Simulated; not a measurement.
## Be (P6_3/mmc, 2 atoms in the cell): optical mode 1 E2g against strain, fitted and tested on a withheld row

System: Be (P6_3/mmc, 2 atoms in the cell), 2 Be in the cell. From the study “Be (P6_3/mmc, 2 atoms in the cell): modes against biaxial strain in the (0001) plane, that of a and b”.

Method: DFT PBEsol, scalar-relativistic, plane waves, PAW; PAW set soft_1. Settings shared by all rows: cutoff 420 eV. These are harmonic frequencies at zero temperature: anharmonic shifts, linewidths and thermal expansion are left out. The PAW files were made for PBE; the program adapts parts of them to the functional of the run, but their partial waves stay those of PBE, an approximation that was not tested in this session. Only the zone centre was solved, so an instability at another wavevector cannot show here.

Optical modes are counted from below at rest and tracked from member to member by their patterns, and modes that stay within 0.3 cm⁻¹ of each other stand once; labels, where given, are those at rest; the edges not held and the atoms are relaxed in each cell; all runs use 24×24×12 k points and Methfessel-Paxton smearing of 0.2 eV.

Computed values, one withheld:

```tsv
strain (%)	optical mode 1 E2g (cm⁻¹)
-4	475.18
-3	?
-2	469.66
-1	467.64
0	465.95
1	464.55
2	463.15
3	461.95
4	461.00
```

**Question.** Fit the rows given and predict the optical mode 1 E2g at strain = -3 %.

**Law.** A mode that keeps its pattern shifts smoothly with strain, linearly at first; a cubic holds the slope and its change. In symbols, ω = c0 + c1 x + c2 x² + c3 x³, x in %, with optical mode 1 E2g in cm⁻¹.

**Fit.** Least squares on 8 rows gives c0 = 465.919, c1 = -1.5837, c2 = 0.13351 and c3 = -0.012079.

```tsv
strain (%)	computed	fit	computed − fit
-4	475.18	475.163	0.017
-2	469.66	469.717	-0.057
-1	467.64	467.648	-0.008
0	465.95	465.919	0.031
1	464.55	464.457	0.093
2	463.15	463.189	-0.039
3	461.95	462.043	-0.093
4	461.00	460.947	0.053
```

At zero strain the mode shifts by -1.58 cm⁻¹, or -0.34 %, for each percent of strain.

**Prediction.** At strain = -3 % the law predicts 472.198 cm⁻¹. The computed value is 472.15 cm⁻¹, 0.048 below the prediction (under 0.1 % of it). The row lies between fitted rows, so this is an interpolation. The miss is about equal to the rms residual of the fit, 0.057.

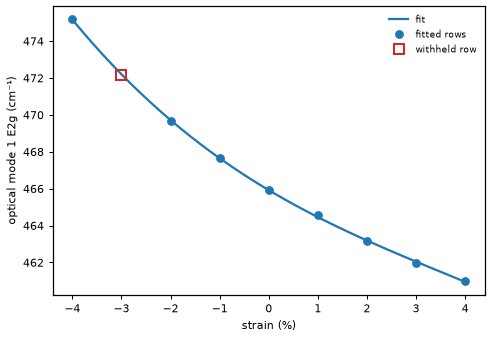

The rows, the fitted law and the withheld row.

Measured cost of this study's runs, whether or not they are used above (PBEsol, Be, 2 atoms, cutoff 420 eV), all on 4 threads of Arm Neoverse V1, shared host:

| run | k-mesh | runs | wall time |
| --- | --- | --- | --- |
| cell relaxation | 21×21×12 | 1 | 4.5 s |
| cell relaxation | 24×24×12 | 9 | 3.6 to 3.9 s each |
| DFPT phonons | 24×24×12 | 9 | 6 to 6.7 s each |

[Logs are printed without paths, hosts, clocks, repeated set-up lines and the standing remarks that a program may print on its own settings, such as how far it seeks lower states.]

[Hosts, paths, dates, database ids (printed as entryN), source tags and the programs' standing remarks are cut or masked in the printed files.]
